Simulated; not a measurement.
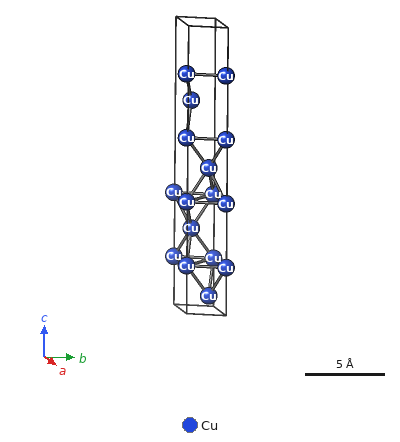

**Figure 1.** The input geometry (ball-and-stick view of the cell of the calculation, set on other vectors, seen slightly off an axis). Near neighbours in the crystal (not all of them lie inside the picture): Cu has 9 Cu at 2.57 Å; Cu has 12 Cu at 2.57 Å.

Single-point calculation of Cu

- system: Cu (P1, 8 atoms in the cell)
- method: DFT PBE, scalar-relativistic, plane waves, PAW, PAW set soft_1, no spin polarisation

The structure derives from a Materials Project entry.

**Input**
```yaml
crystal:
  lattice:
    - [-2.566321691, 0.0, 0.0]
    - [-1.2831608455, -2.2224997787, 0.0]
    - [-0.2138601409, 0.3704166298, 18.9676722891]
  atoms:
    - { symbol: Cu, position: [-0.1381270593, 1.1381270593, 0.8287623558] }
    - { symbol: Cu, position: [-0.0644592943, 1.0644592943, 0.3867557661] }
    - { symbol: Cu, position: [0.3241248627, 0.342541804, 0.0552508237] }
    - { symbol: Cu, position: [0.2504570977, 0.4162095689, 0.4972574135] }
    - { symbol: Cu, position: [-0.0276254119, 0.0276254119, 0.1657524712] }
    - { symbol: Cu, position: [-0.1012931768, 0.1012931768, 0.6077590609] }
    - { symbol: Cu, position: [0.6206243136, 0.7127090198, 0.2762541186] }
    - { symbol: Cu, position: [0.5469565486, 0.7863767847, 0.7182607084] }
basis:
  ecutwfc: 520.0
kpoints:
  mp_grid: { grid: [17, 17, 3] }
hamiltonian:
  xc: pbe
  pseudopotentials: { kind: paw, paw: { folder: soft_1 } }
scf:
  occupations: { method: gaussian, width: 0.15 }
output:
  forces: true
  stress: true
  eigenvalues: true
  write_density: true
  write_potential: true
  elf: true
  volumetric_format: npy
```

Launched with:
```bash
dft run input.yaml --threads 4 --pin off --max-ram 8192MiB --backend cpu --events-out ev --progress --plain --runs-dir out
```

**Log**
```
Engine: dft, x86_64-unknown-linux-gnu
Pseudopotentials: kind: paw
Pseudopotential: Cu, paw, valence charge 19, recommended cutoff 420 eV (normal), [file]
Functional definition: PBE
  parameter kappa = 0.804
  parameter beta = 0.06672455060314922
  exchange = pbe_x(kappa = kappa, mu = beta*pi^2/3)
  correlation = pbe_c(beta = beta)
Crystal: 8 atoms, lattice volume = 108.185 Å³
Basis set: ecut = 520 eV, 2923 PW (Γ), exchange–correlation on 40×40×288 points (8 copies of the dense FFT grid, shifted against one another)
Bands: 92, of which v1, the nominal top of the filled ones, is band 76 counted from 1 (75 counted from 0)
Symmetry: 1 space group operations
Space group: P1 (ITA 1), of the structure as read, at distance tolerance 4.8e-5 Å
k-points: 434 of 867 (time reversal used)
Non-local potential: Cu, projectors of the file, l = 0: 3, l = 1: 2, l = 2: 3, l = 3: 1
PAW form: soft (Blöchl's): semilocal exchange-correlation on the pseudo side does not see the compensation charge
PAW one-centre angular grid: Cu, 590 points (default); XC on 64 Gauss nodes
Initial density: superposition of atomic densities (chi_scale 0.1, normalization cell)
Initial wavefunctions: pseudopotential atomic-orbital guess
Functional: x = pbe(κ = 0.804, μ = 0.2195149727645171), c = pbe(β = 0.06672455060314922)
SCF iter   1: F=—  HF=-53007.524435 eV  |F-HF|=—  |Δ(HF+E_count)|=         —  Δρ=2.46e-1  dr2=3.96e1  ethr=3.10e-3  ⟨swp⟩=5.0  Hψ=127282  notcnv=0  defer=1112
preconditioner: auto → LDOS  [metal: Δε(μ)=0.003 eV  Ē_g=9.206 eV  σ=0.150 eV  W_gap=0.01  n_scr=34 (ndim 8)  ℏωp=33.5 eV  f_vac=0.105  D(μ)=3.74/eV (n_scr^D=14)  β→1.0]
SCF iter   2: F=—  HF=-53058.029068 eV  |F-HF|=—  |Δ(HF+E_count)|=    5.05e1  Δρ=5.24e-1  dr2=1.64e2  ethr=3.10e-3  ⟨swp⟩=4.0  Hψ=122142  notcnv=0  defer=3872  recentre
SCF iter   3: F=—  HF=-53001.147972 eV  |F-HF|=—  |Δ(HF+E_count)|=    5.69e1  Δρ=6.60e-2  dr2=3.46e0  ethr=3.10e-3  ⟨swp⟩=4.0  Hψ=108618  notcnv=0  defer=4311
SCF iter   4: F=—  HF=-53000.701720 eV  |F-HF|=—  |Δ(HF+E_count)|=   4.46e-1  Δρ=3.31e-2  dr2=6.60e-1  ethr=2.28e-3  ⟨swp⟩=2.2  Hψ=65792  notcnv=0  defer=4099
SCF iter   5: F=—  HF=-53000.578234 eV  |F-HF|=—  |Δ(HF+E_count)|=   1.23e-1  Δρ=9.96e-3  dr2=1.21e-1  ethr=4.34e-4  ⟨swp⟩=2.0  Hψ=61992  notcnv=0  defer=4145
SCF iter   6: F=—  HF=-53000.580002 eV  |F-HF|=—  |Δ(HF+E_count)|=   1.77e-3  Δρ=2.90e-3  dr2=7.70e-3  ethr=7.95e-5  ⟨swp⟩=1.8  Hψ=42364  notcnv=0  defer=4145
SCF iter   7: F=—  HF=-53000.580728 eV  |F-HF|=—  |Δ(HF+E_count)|=   7.26e-4  Δρ=1.11e-3  dr2=1.08e-3  ethr=5.06e-6  ⟨swp⟩=2.0  Hψ=53487  notcnv=0  defer=4145
SCF iter   8: F=—  HF=-53000.581133 eV  |F-HF|=—  |Δ(HF+E_count)|=   4.05e-4  Δρ=8.40e-4  dr2=6.68e-4  ethr=7.12e-7  ⟨swp⟩=2.1  Hψ=54434  notcnv=0  defer=4145
SCF iter   9: F=—  HF=-53000.581139 eV  |F-HF|=—  |Δ(HF+E_count)|=   6.18e-6  Δρ=5.04e-4  dr2=2.34e-4  ethr=4.39e-7  ⟨swp⟩=1.3  Hψ=36838  notcnv=0  defer=4145
SCF iter  10: F=—  HF=-53000.581118 eV  |F-HF|=—  |Δ(HF+E_count)|=   2.04e-5  Δρ=9.04e-5  dr2=8.55e-6  ethr=1.54e-7  ⟨swp⟩=2.2  Hψ=43796  notcnv=0  defer=4145
SCF iter  11: F=—  HF=-53000.581117 eV  |F-HF|=—  |Δ(HF+E_count)|=   1.86e-6  Δρ=2.85e-5  dr2=8.83e-7  ethr=5.63e-9  ⟨swp⟩=2.0  Hψ=50403  notcnv=0  defer=4145
SCF iter  12: F=—  HF=-53000.581117 eV  |F-HF|=—  |Δ(HF+E_count)|=   2.55e-7  Δρ=1.73e-5  dr2=2.58e-7  ethr=5.81e-10  ⟨swp⟩=2.0  Hψ=53860  notcnv=0  defer=4145
SCF iter  13: F=-53000.581117 eV  HF=-53000.581117 eV  |F-HF|=5.85e-8  |Δ(HF+E_count)|=  2.98e-10  Δρ=7.54e-6  dr2=7.03e-8  ethr=6.58e-11  ⟨swp⟩=14.3  Hψ=303472  notcnv=0
SCF 1 converged in 13 iterations: F = -53000.581117 eV  dr2 = 7.03e-8
  greatest PAW one-centre occupation: 1.000 electrons in one spin orbital (limit 2), on the Cu atom at site 0 (counted from 0), in its partial waves of l = 0
```

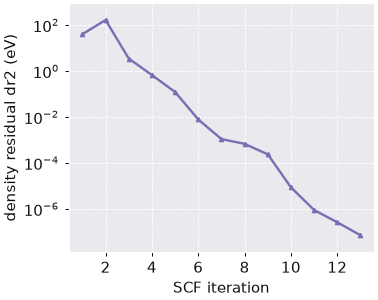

**Figure 2.** Convergence of the self-consistent field: density residual dr2 against the SCF iteration. The residual comes down, with one marked jump up, by a factor of about 4, at step 2.

```
SCF converged after 13 iterations
Free energy (F): -53000.581117 eV
Harris-Foulkes:  -53000.581117 eV  (|F-HF|=5.85e-8)
Internal energy: -53000.547031 eV  (E = F + TS)
E sigma→0 (E₀):  -53000.564074 eV
Entropy (-TS):   -0.034086 eV (-4.261 meV/atom)
Fermi energy:    13.745417 eV
--- Per-component energies (eV) ---
  E_band       = -3323.014117
  E_kinetic    = 2087.901917
  E_local      = -53349.526560  (includes V_loc(G=0)·N_el)
  E_nonlocal   = 7136.934403
  E_hartree    = 23732.792556
  E_xc         = -548.160824
  E_vxc        = -707.551606  (∫ρ·V_xc dr)
  E_paw        = -14533.075962  (= ΣΔE_a)
  E_vpaw       = -5956.407171  (= ΣTr[D̂ρ^β])
  E_aug_tail   = 0.002546  (compensation charges beyond the density's cutoff)
  E_ewald      = -17527.415107
  E_smearing   = -0.034086  (= −TS)
  E_closure    = 0.000000  (closes the sum)
  Σ components = -53000.581117   (vs F -53000.581117, Δ=0.00e0)
--- Forces (eV/Å), atoms counted from 1 ---
  atom   1  Cu    -0.00007547     0.00000994     0.05366757
  atom   2  Cu    -0.00000870     0.00003382     0.02420539
  atom   3  Cu     0.00007766    -0.00001622    -0.02356104
  atom   4  Cu     0.00003662     0.00003923    -0.02965401
  atom   5  Cu     0.00000409     0.00000144    -0.07772307
  atom   6  Cu    -0.00001430    -0.00002764     0.05115902
  atom   7  Cu    -0.00000998    -0.00004696    -0.04383209
  atom   8  Cu    -0.00000965     0.00000648     0.04574478
  max |Σ_I F_I| component: 6.55e-6 eV/Å
--- Stress (GPa, compression-positive) ---
       -2.042556      -0.000072      -0.000341
       -0.000072      -2.042291       0.001279
       -0.000341       0.001279      -0.913710
  P = ⅓ Tr σ = -1.6662 GPa (-16.662 kbar)
--- Band table (eV; the first three rows and the last of 434) ---
  k-point 0: bands = ["-98.8632", "-98.8592", "-98.8526", "-98.8454", "-98.8187", "-98.8114", "-98.5290", "-98.5289", "-56.2649", "-56.2480", "-56.2194", "-56.1969", "-56.1969", "-56.1926", "-56.1926", "-56.1902", "-56.1849", "-56.1849", "-56.1769", "-56.1769", "-56.1728", "-56.1665", "-56.1521", "-56.1520", "-56.1457", "-56.1457", "-55.8898", "-55.8897", "-55.8887", "-55.8887", "-55.8548", "-55.8540", "4.5120", "4.9000", "5.5008", "6.3198", "7.1659", "8.0495", "8.4823", "8.6672", "10.5402", "10.5475", "10.6721", "10.7077", "10.7145", "10.7145", "10.7274", "10.7274", "10.7705", "10.7705", "10.8135", "10.8262", "10.8262", "10.8626", "10.8626", "10.8888", "10.8888", "11.1021", "11.1021", "11.1077", "11.1152", "11.1152", "11.4315", "11.4315", "11.5243", "11.5243", "11.5506", "11.6191", "11.6191", "11.7552", "11.7553", "11.8820", "11.8821", "11.9959", "11.9960", "12.1163", "12.1166", "12.1331", "12.1332", "12.8237", "13.8302", "18.4454", "19.2117", "22.8029", "22.9200", "27.6814", "28.2381", "33.2761", "34.0107", "34.8795", "35.1114", "35.3982"]
  k-point 1: bands = ["-98.8632", "-98.8592", "-98.8526", "-98.8454", "-98.8187", "-98.8114", "-98.5290", "-98.5289", "-56.2649", "-56.2480", "-56.2194", "-56.1969", "-56.1969", "-56.1926", "-56.1926", "-56.1902", "-56.1849", "-56.1849", "-56.1769", "-56.1769", "-56.1728", "-56.1665", "-56.1521", "-56.1520", "-56.1457", "-56.1457", "-55.8898", "-55.8897", "-55.8887", "-55.8887", "-55.8548", "-55.8540", "4.5134", "4.8939", "5.5159", "6.2902", "7.2120", "7.9960", "8.5215", "8.6532", "10.5438", "10.5477", "10.6758", "10.7063", "10.7145", "10.7145", "10.7274", "10.7274", "10.7705", "10.7705", "10.8261", "10.8262", "10.8267", "10.8626", "10.8626", "10.8888", "10.8888", "11.0022", "11.1021", "11.1021", "11.1152", "11.1152", "11.4315", "11.4315", "11.5242", "11.5242", "11.6191", "11.6191", "11.7552", "11.7552", "11.7731", "11.8821", "11.8821", "11.9959", "11.9960", "12.1166", "12.1167", "12.1330", "12.1331", "12.5602", "14.0000", "18.0348", "20.0239", "21.3831", "24.4505", "26.1830", "29.7813", "31.7522", "34.8786", "35.0733", "35.2261", "35.3991"]
  k-point 2: bands = ["-98.8629", "-98.8588", "-98.8524", "-98.8451", "-98.8184", "-98.8111", "-98.5287", "-98.5286", "-56.2640", "-56.2475", "-56.2197", "-56.2000", "-56.1976", "-56.1950", "-56.1934", "-56.1916", "-56.1856", "-56.1853", "-56.1799", "-56.1775", "-56.1724", "-56.1667", "-56.1545", "-56.1527", "-56.1482", "-56.1464", "-55.8923", "-55.8913", "-55.8904", "-55.8894", "-55.8545", "-55.8538", "4.6225", "5.0090", "5.6075", "6.4226", "7.2643", "8.1391", "8.5635", "8.7378", "10.4891", "10.5152", "10.6234", "10.6486", "10.6892", "10.7180", "10.7514", "10.7541", "10.7594", "10.7779", "10.8071", "10.8306", "10.8566", "10.8629", "10.8990", "10.9004", "10.9224", "11.0015", "11.0814", "11.1194", "11.1333", "11.1478", "11.3169", "11.4068", "11.4094", "11.5139", "11.5159", "11.6183", "11.6358", "11.7531", "11.7799", "11.8664", "11.8827", "11.9573", "11.9988", "12.1028", "12.1182", "12.1344", "12.2751", "13.2517", "14.0197", "18.5070", "19.2793", "22.8789", "23.0209", "27.7733", "28.3260", "32.9903", "33.2412", "33.4159", "33.7896", "34.1197"]
  k-point 433: bands = ["-98.8534", "-98.8481", "-98.8443", "-98.8384", "-98.8100", "-98.8027", "-98.5201", "-98.5200", "-56.2783", "-56.2750", "-56.2677", "-56.2619", "-56.2363", "-56.2341", "-56.2203", "-56.2169", "-56.2139", "-56.2096", "-56.2045", "-56.2017", "-56.1950", "-56.1916", "-56.1769", "-56.1728", "-56.1692", "-56.1666", "-55.9659", "-55.9648", "-55.9110", "-55.9100", "-55.8468", "-55.8461", "8.8151", "8.9152", "8.9804", "9.0922", "9.2010", "9.2545", "9.4223", "9.5420", "9.5974", "9.6803", "9.7685", "9.9357", "10.2084", "10.4217", "10.5077", "10.5874", "10.7216", "10.8189", "10.8974", "11.0488", "11.0725", "11.2558", "11.2980", "11.3556", "11.6086", "11.6437", "11.7327", "11.8902", "11.9682", "12.0124", "12.0551", "12.0802", "12.1002", "12.1225", "12.1401", "12.1557", "12.1684", "12.1927", "12.3392", "12.3480", "13.5574", "13.8710", "14.1721", "14.5094", "14.8973", "15.1447", "15.3228", "15.3530", "18.2567", "18.3639", "18.5177", "18.9078", "19.7305", "20.5845", "21.3125", "21.4394", "22.5520", "23.7784", "24.5373", "24.8792"]
```

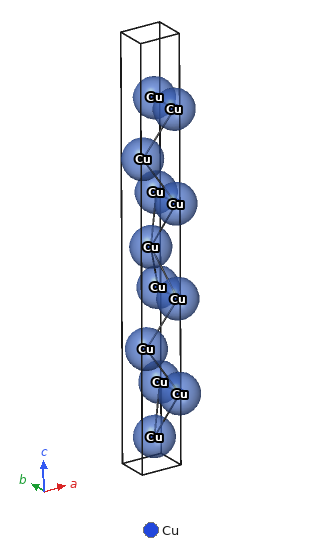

**Figure 3.** Isosurface of the valence pseudo-density at 0.5 e/Å³ (blue), seen slightly off an axis. Sticks mark near contacts. The outline is the cell set on symmetry axes. At this value the density breaks into separate islands; it holds about 90 % of the electrons treated as valence (semicore included). It is pinched off along the Cu–Cu (2.57 Å) contacts. On the grid the lowest density along these lines, outside the cores, is 0.24 e/Å³ (Cu–Cu, 2.57 Å). Core electrons are frozen (PAW), so the fields are smoothed inside the atomic spheres.

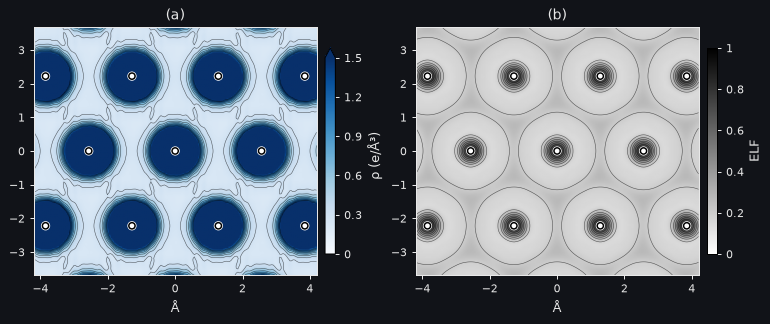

**Figure 4.** (a) valence pseudo-density; (b) electron localisation function on the (001) plane of the conventional cell. Circles mark the nuclei in the plane (Cu). Atoms in the plane: Cu. Cu–Cu (2.57 Å): ρ at the midpoint is about 0.31 e/Å³, with its minimum of 0.24 e/Å³ about 1.4 Å from Cu; the ELF is about 0.20 at the midpoint (no localised pair between them). Away from the nuclei the density in this plane falls to 0.22 e/Å³ at its lowest. The strong features right at Cu lie inside the PAW spheres (semicore, d or f shells) and say nothing about bonding.

**Key numbers**

```tsv
quantity	value
outcome	converged
space group (tolerance 0.01 Å)	P1 (1)
electrons treated	152
free energy	−53000.5811 eV
Fermi energy	13.745 eV
gap on the k-point mesh	none (metallic)
pressure	−1.67 GPa
largest force (length of the vector)	0.078 eV/Å
hardware	4 threads of AMD EPYC (Zen 3), 32 GiB of memory available, shared host
wall time	4.6 min (CPU time 18 min)
peak memory	3.6 GiB
```
